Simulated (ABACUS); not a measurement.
# Single-point calculation at one volume of an equation of state of Al

The run: single-point calculation at one volume of an equation of state of Al (Fm-3m, 1 atom in the cell). Method and program: Kohn-Sham DFT of a periodic cell, BLYP, PseudoDojo NC SR 0.4.1 PBE standard, no spin polarisation (ABACUS 3.10.1).

The structure derives from an entry of the Crystallography Open Database. It belongs to a series of runs on one base structure; here: volume scaled by 1.02.

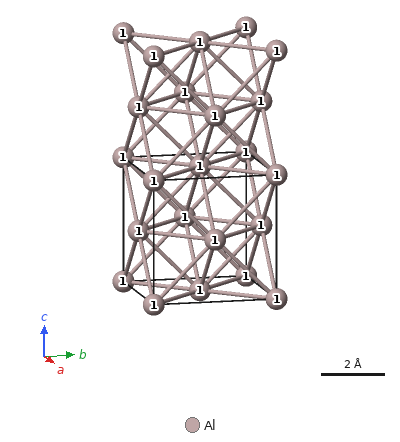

Figure 1. The structure as given in the input (ball-and-stick view of the cell 4 times as large as that of the calculation, set on its symmetry axes, repeated 1 × 1 × 2, seen slightly off an axis; atoms are numbered from 1 in the order of the input).

### Input
```
INPUT_PARAMETERS
suffix              Al
calculation         scf
basis_type          pw
pseudo_dir          ./
symmetry            1
dft_functional      GGA_X_B88+GGA_C_LYP
ecutwfc             41
pseudo_rcut         10
nspin               1
nbands              6
ks_solver           dav
smearing_method     fd
smearing_sigma      0.00367493
scf_thr             1e-08
scf_nmax            100
mixing_type         broyden
mixing_beta         0.7
cal_force           1
cal_stress          1
kpar                4
```

### File STRU
```
ATOMIC_SPECIES
Al 26.9815 Al.upf

LATTICE_CONSTANT
1.8897261246

LATTICE_VECTORS
0.0000000000 2.0382146954 2.0382146954
2.0382146954 0.0000000000 2.0382146954
2.0382146954 2.0382146954 0.0000000000

ATOMIC_POSITIONS
Cartesian

Al
0.0
1
0.0000000000 0.0000000000 0.0000000000 1 1 1
```

### File KPT
```
K_POINTS
0
Gamma
9 9 9 0 0 0
```

Launch command:
```bash
OMP_NUM_THREADS=1 mpirun -np 4 abacus > log
```

### What the program printed
```
ABACUS v3.10.1

               Atomic-orbital Based Ab-initio Computation at UStc

 ------------------------------------------------------------------------------------

 READING GENERAL INFORMATION
                           global_out_dir = OUT.Al/
                           global_in_card = INPUT
                               pseudo_dir = ./
                              orbital_dir =
                                    DSIZE = 4
                                    GSIZE = 1

 READING UNITCELL INFORMATION
                                    ntype = 1
                  lattice constant (Bohr) = 1.88973
              lattice constant (Angstrom) = 1

 READING ATOM TYPE 1
                               atom label = Al
                      L=0, number of zeta = 1
                      L=1, number of zeta = 1
                      L=2, number of zeta = 1
             number of atom for this type = 1

                        TOTAL ATOM NUMBER = 1
CARTESIAN COORDINATES ( UNIT =       1.889726124600 Bohr ).
    atom                   x                   y                   z     mag                  vx                  vy                  vz
tauc_Al1            0.0000000000        0.0000000000        0.0000000000  0.0000        0.0000000000        0.0000000000        0.0000000000

                          Volume (Bohr^3) = 114.282
                             Volume (A^3) = 16.9348

 Lattice vectors: (Cartesian coordinate: in unit of a_0)
                   +0            +2.03821            +2.03821
             +2.03821                  +0            +2.03821
             +2.03821            +2.03821                  +0
 Reciprocal vectors: (Cartesian coordinate: in unit of 2 pi/a_0)
            -0.245313           +0.245313           +0.245313
            +0.245313           -0.245313           +0.245313
            +0.245313           +0.245313           -0.245313
 The esolver type has been set to : ksdft_pw

                PAO radial cut off (Bohr) = 10

 Read in pseudopotential file is Al.upf
                     pseudopotential type = NC
          exchange-correlation functional = PBE
                 nonlocal core correction = 1
                        valence electrons = 3
                                     lmax = 2
                           number of zeta = 2
                     number of projectors = 6
                           L of projector = 0
                           L of projector = 0
                           L of projector = 1
                           L of projector = 1
                           L of projector = 2
                           L of projector = 2
 XC functional updated to : GGA_X_B88+GGA_C_LYP
          exchange-correlation functional = GGA_X_B88+GGA_C_LYP
     initial pseudo atomic orbital number = 4

 SETUP THE ELECTRONS NUMBER
            electron number of element Al = 3
      total electron number of element Al = 3
            AUTOSET number of electrons:  = 3
                           occupied bands = 2
                                   NBANDS = 6
                                   NLOCAL = 9

 SETUP THE PLANE WAVE BASIS
 energy cutoff for charge/potential (unit:Ry) = 164
            fft grid for charge/potential = [ 24, 24, 24 ]
                        fft grid division = [ 1, 1, 1 ]
        big fft grid for charge/potential = [ 24, 24, 24 ]
                                     nbxx = 13824
                                     nrxx = 13824

 SETUP PLANE WAVES FOR CHARGE/POTENTIAL
                    number of plane waves = 4015
                         number of sticks = 337

 PARALLEL PW FOR CHARGE/POTENTIAL
     PROC   COLUMNS(POT)             PW
        1            337           4015
 --------------- sum -------------------
        1            337           4015
                            number of |g| = 84
                                  max |g| = 14.6835
                                  min |g| = 0

----------- Double Check Mixing Parameters Begin ------------
mixing_type: broyden
mixing_beta: 0.7
mixing_gg0: 1
mixing_gg0_min: 0.1
mixing_ndim: 8
----------- Double Check Mixing Parameters End ------------

 LATTICE VECTORS: (CARTESIAN COORDINATE: IN UNIT OF A0)
                   +0            +2.03821            +2.03821
             +2.03821                  +0            +2.03821
             +2.03821            +2.03821                  +0
                       right hand lattice = 1
                                   NORM_A = 2.88247
                                   NORM_B = 2.88247
                                   NORM_C = 2.88247
                           ALPHA (DEGREE) = 60
                           BETA  (DEGREE) = 60
                           GAMMA (DEGREE) = 60

 The lattice vectors have been changed (STRU_SIMPLE.cif)

(for optimal symmetric configuration:)
                             BRAVAIS TYPE = 3
                     BRAVAIS LATTICE NAME = 03. Cubic F (face-centered)
                                    ibrav = 3
                                    IBRAV = 3
                                  BRAVAIS = FACE CENTERED CUBIC
                       LATTICE CONSTANT A = 4.07643
Original cell was already a primitive cell.
                        ROTATION MATRICES = 48
              PURE POINT GROUP OPERATIONS = 48
                   SPACE GROUP OPERATIONS = 48
                              POINT GROUP = O_h
               POINT GROUP IN SPACE GROUP = O_h

 SETUP K-POINTS
                                    nspin = 1
                   Input type of k points = Monkhorst-Pack(Gamma)
                                   nkstot = 729
                       right hand lattice = 1
(for reciprocal lattice: )
                             BRAVAIS TYPE = 2
                     BRAVAIS LATTICE NAME = 02. Cubic I (body-centered)
                                    ibrav = 2
                       right hand lattice = 1
(for k-lattice: )
                             BRAVAIS TYPE = 2
                     BRAVAIS LATTICE NAME = 02. Cubic I (body-centered)
                                    ibrav = 2
                       right hand lattice = 1
                        ROTATION MATRICES = 48
                               nkstot_ibz = 35
K-POINTS REDUCTION ACCORDING TO SYMMETRY
     IBZ    DIRECT_X    DIRECT_Y    DIRECT_Z  WEIGHT  ibz2bz
       1  0.00000000  0.00000000  0.00000000  0.0014       0
       2  0.11111111  0.11111111  0.11111111  0.0110       1
       3  0.22222222  0.22222222  0.22222222  0.0110       2
       4  0.33333333  0.33333333  0.33333333  0.0110       3
       5  0.44444444  0.44444444  0.44444444  0.0110       4
       6  0.11111111  0.11111111  0.00000000  0.0082      10
       7  0.22222222  0.22222222  0.11111111  0.0329      11
       8  0.33333333  0.33333333  0.22222222  0.0329      12
       9  0.44444444  0.44444444  0.33333333  0.0329      13
      10 -0.44444444  0.44444444  0.44444444  0.0329      14
      11  0.44444444  0.33333333  0.33333333  0.0329      15
      12  0.22222222  0.22222222  0.33333333  0.0329      16
      13  0.22222222  0.11111111  0.11111111  0.0165      17
      14  0.22222222  0.22222222  0.00000000  0.0082      20
      15  0.33333333  0.11111111  0.33333333  0.0329      21
      16  0.44444444  0.44444444  0.22222222  0.0329      22
      17 -0.33333333  0.44444444  0.44444444  0.0329      23
      18 -0.44444444  0.33333333  0.33333333  0.0329      24
      19  0.44444444  0.22222222  0.22222222  0.0165      25
      20  0.33333333  0.33333333  0.00000000  0.0082      30
      21  0.44444444  0.44444444  0.11111111  0.0329      31
      22 -0.22222222  0.44444444  0.44444444  0.0329      32
      23 -0.33333333  0.33333333  0.33333333  0.0165      33
      24  0.44444444  0.44444444  0.00000000  0.0082      40
      25 -0.11111111  0.44444444  0.44444444  0.0165      41
      26  0.33333333  0.11111111  0.22222222  0.0329     102
      27  0.44444444  0.33333333  0.22222222  0.0658     103
      28 -0.44444444  0.44444444  0.33333333  0.0658     104
      29  0.44444444  0.33333333  0.11111111  0.0329     112
      30 -0.44444444  0.44444444  0.22222222  0.0658     113
[... 5 further k points ...]

                               nkstot now = 35
[... K-POINTS DIRECT COORDINATES: 35 rows ...]

           k-point number in this process = 9
       minimum distributed K point number = 8
[... stars of the k points ...]

[... K-POINTS CARTESIAN COORDINATES: 9 rows ...]

[... K-POINTS DIRECT COORDINATES: 9 rows ...]

 SETUP PLANE WAVES FOR WAVE FUNCTIONS
     energy cutoff for wavefunc (unit:Ry) = 41
              fft grid for wave functions = [ 24, 24, 24 ]
                    number of plane waves = 645
                         number of sticks = 97

 PARALLEL PW FOR WAVE FUNCTIONS
     PROC   COLUMNS(POT)             PW
        1             97            645
 --------------- sum -------------------
        1             97            645

 SETUP NONLOCAL PSEUDOPOTENTIALS IN PLANE WAVE BASIS
 Al non-local projectors:
 projector 1 L=0
 projector 2 L=0
 projector 3 L=1
 projector 4 L=1
 projector 5 L=2
 projector 6 L=2
      TOTAL NUMBER OF NONLOCAL PROJECTORS = 18

 Init Non-Local PseudoPotential table :
 Init Non-Local-Pseudopotential done.

                                     npwx = 531

 Make real space PAO into reciprocal space.
       max mesh points in Pseudopotential = 1001
     dq(describe PAO in reciprocal space) = 0.01
                                    max q = 773

 number of pseudo atomic orbitals for Al is 2
WARNING: norm of atomic wavefunction # 1 of atomic type Al is 0.99999, renormalized
WARNING: norm of atomic wavefunction # 2 of atomic type Al is 0.998797, renormalized

 -------------------------------------------
 SELF-CONSISTENT
 -------------------------------------------
                                 init_chg = atomic

 PW ALGORITHM --------------- ION=   1  ELEC=   1--------------------------------
 Notice: Threshold on eigenvalues was too large.
 hsover_error=0.03 > DRHO=0.00421248
 Origin diag ethr = 0.01
 New diag ethr = 0.000140416

 Density error is 0.00420179574663
                          Error Threshold = 0.000140415937791
----------------------------------------------------------
     Energy           Rydberg                 eV
----------------------------------------------------------
 E_KohnSham     -4.5247756105        -61.5627304741
 E_Harris       -4.5002921391        -61.2296157568
 E_Fermi        0.6071754582         8.2610459177
----------------------------------------------------------

 PW ALGORITHM --------------- ION=   1  ELEC=   2--------------------------------

 Density error is 0.000604953161492
                          Error Threshold = 0.000140059858221
----------------------------------------------------------
     Energy           Rydberg                 eV
----------------------------------------------------------
 E_KohnSham     -4.5249075629        -61.5645257787
 E_Harris       -4.5159424911        -61.4425497198
 E_Fermi        0.6044045609         8.2233459259
----------------------------------------------------------

 PW ALGORITHM --------------- ION=   1  ELEC=   3--------------------------------

 Density error is 3.1408337172e-06
                          Error Threshold = 2.01651053831e-05
----------------------------------------------------------
     Energy           Rydberg                 eV
----------------------------------------------------------
 E_KohnSham     -4.5249409288        -61.5649797456
 E_Harris       -4.5249762434        -61.5654602249
 E_Fermi        0.6032136246         8.2071424056
----------------------------------------------------------

 PW ALGORITHM --------------- ION=   1  ELEC=   4--------------------------------

 Density error is 2.65019499886e-08
                          Error Threshold = 1.0469445724e-07
----------------------------------------------------------
     Energy           Rydberg                 eV
----------------------------------------------------------
 E_KohnSham     -4.5249429582        -61.5650073567
 E_Harris       -4.5250025868        -61.5658186450
 E_Fermi        0.6032677653         8.2078790271
----------------------------------------------------------

 PW ALGORITHM --------------- ION=   1  ELEC=   5--------------------------------

 Density error is 2.40591617596e-10
                          Error Threshold = 8.83398332952e-10
----------------------------------------------------------
     Energy           Rydberg                 eV
----------------------------------------------------------
 E_KohnSham     -4.5249429660        -61.5650074629
 E_KS(sigma->0) -4.5247643248        -61.5625769240
 E_Harris       -4.5249395938        -61.5649615816
 E_band         0.8600625185         11.7017508872
 E_one_elec     2.8725683101         39.0832969110
 E_Hartree      0.0080842080         0.1099912924
 E_xc           -2.0486285327        -27.8730211303
 E_Ewald        -5.3566096688        -72.8804134581
 E_entropy(-TS) -0.0003572825        -0.0048610779
 E_descf        0.0000000000         0.0000000000
 E_exx          0.0000000000         0.0000000000
 E_Fermi        0.6032744557         8.2079700558
----------------------------------------------------------

 charge density convergence is achieved
 final etot is -61.565007463 eV
 EFERMI = 8.2079700558 eV

 STATE ENERGY(eV) AND OCCUPATIONS    NSPIN == 1
 1/9 kpoint (Cartesian) = 0.0000 0.0000 0.0000 (531 pws)
       1       -2.70428     0.00274348
       2        20.6444        0.00000
       3        20.6444        0.00000
       4        20.6444        0.00000
       5        21.8997        0.00000
       6        21.8997        0.00000

 2/9 kpoint (Cartesian) = 0.027257 0.027257 0.027257 (528 pws)
       1       -2.37505      0.0219479
       2        16.9435    2.92031e-78
       3        19.7778        0.00000
       4        19.7778        0.00000
       5        22.6713        0.00000
       6        23.2200        0.00000

 3/9 kpoint (Cartesian) = 0.054514 0.054514 0.054514 (519 pws)
       1       -1.39179      0.0219479
       2        12.6324    8.14693e-41
       3        19.0038        0.00000
       4        19.0038        0.00000
       5        22.4059        0.00000
       6        23.1355        0.00000

 4/9 kpoint (Cartesian) = 0.081771 0.081771 0.081771 (504 pws)
       1       0.232623      0.0219479
       2        8.71951    7.91107e-07
       3        18.7487        0.00000
       4        18.7487        0.00000
       5        21.3176        0.00000
       6        21.3176        0.00000

 5/9 kpoint (Cartesian) = 0.10903 0.10903 0.10903 (504 pws)
       1        2.47796      0.0219479
       2        5.31832      0.0219479
       3        19.0254        0.00000
       4        19.0254        0.00000
       5        19.9468        0.00000
       6        19.9468        0.00000

 6/9 kpoint (Cartesian) = 0.0000 0.0000 0.054514 (524 pws)
       1       -2.26545      0.0164609
       2        18.2365        0.00000
       3        18.2365        0.00000
       4        18.6005        0.00000
       5        20.9935        0.00000
       6        23.3823        0.00000

[... levels at 3 further k points ...]

------------------------------------------------------------------------------------------
 TOTAL-FORCE (eV/Angstrom)
------------------------------------------------------------------------------------------
                       Al1         0.0000000000         0.0000000000         0.0000000000
------------------------------------------------------------------------------------------

----------------------------------------------------------------
 TOTAL-STRESS (KBAR)
----------------------------------------------------------------
        29.6165344898        -0.0000000000         0.0000000000
        -0.0000000000        29.6165344898         0.0000000000
        -0.0000000000         0.0000000000        29.6165344898
----------------------------------------------------------------
 TOTAL-PRESSURE: 29.616534 KBAR

 --------------------------------------------
 !FINAL_ETOT_IS -61.5650074629285058 eV
 --------------------------------------------
```

### Standard output
```
ABACUS v3.10.1

               Atomic-orbital Based Ab-initio Computation at UStc

 dft_functional readin is: GGA_X_B88+GGA_C_LYP
 dft_functional in pseudopot file is: PBE
 Please make sure this is what you need
 UNIFORM GRID DIM        : 24 * 24 * 24
 UNIFORM GRID DIM(BIG)   : 24 * 24 * 24
func,idGGA_X_B88 106
func,idGGA_C_LYP 131
 ---------------------------------------------------------
 Self-consistent calculations for electrons
 ---------------------------------------------------------
 SPIN    KPOINTS         PROCESSORS  THREADS
 1       35              4           4
 ---------------------------------------------------------
 Use plane wave basis
 ---------------------------------------------------------
 ELEMENT NATOM       XC
 Al      1
 ---------------------------------------------------------
 Initial plane wave basis and FFT box
 ---------------------------------------------------------
 -------------------------------------------
 SELF-CONSISTENT :
 -------------------------------------------
 START CHARGE      : atomic
 ITER       ETOT/eV          EDIFF/eV         DRHO     TIME/s
 DA1     -6.15627305e+01   0.00000000e+00   4.2018e-03   0.11
 DA2     -6.15645258e+01  -1.79530466e-03   6.0495e-04   0.03
 DA3     -6.15649797e+01  -4.53966906e-04   3.1408e-06   0.03
 DA4     -6.15650074e+01  -2.76110404e-05   2.6502e-08   0.05
 DA5     -6.15650075e+01  -1.06268160e-07   2.4059e-10   0.04
----------------------------------------------------------------
 TOTAL-STRESS (KBAR)
----------------------------------------------------------------
        29.6165344898        -0.0000000000         0.0000000000
        -0.0000000000        29.6165344898         0.0000000000
        -0.0000000000         0.0000000000        29.6165344898
----------------------------------------------------------------
 TOTAL-PRESSURE: 29.616534 KBAR
```

### Key numbers

| quantity | value |
| --- | --- |
| outcome | converged |
| space group (tolerance 0.01 Å) | Fm-3m (225) |
| electrons treated | 3 |
| free energy | −61.5650 eV |
| Fermi energy | 8.208 eV |
| gap on the k-point mesh | none (metallic) |
| pressure | 2.96 GPa |
| largest force (length of the vector) | under 0.001 eV/Å |
| hardware | 4 threads of Intel Xeon (Granite Rapids), 16 GiB of memory available, shared host |
| wall time | 0.64 s (CPU time 2.1 s) |
| peak memory | 0.32 GiB |
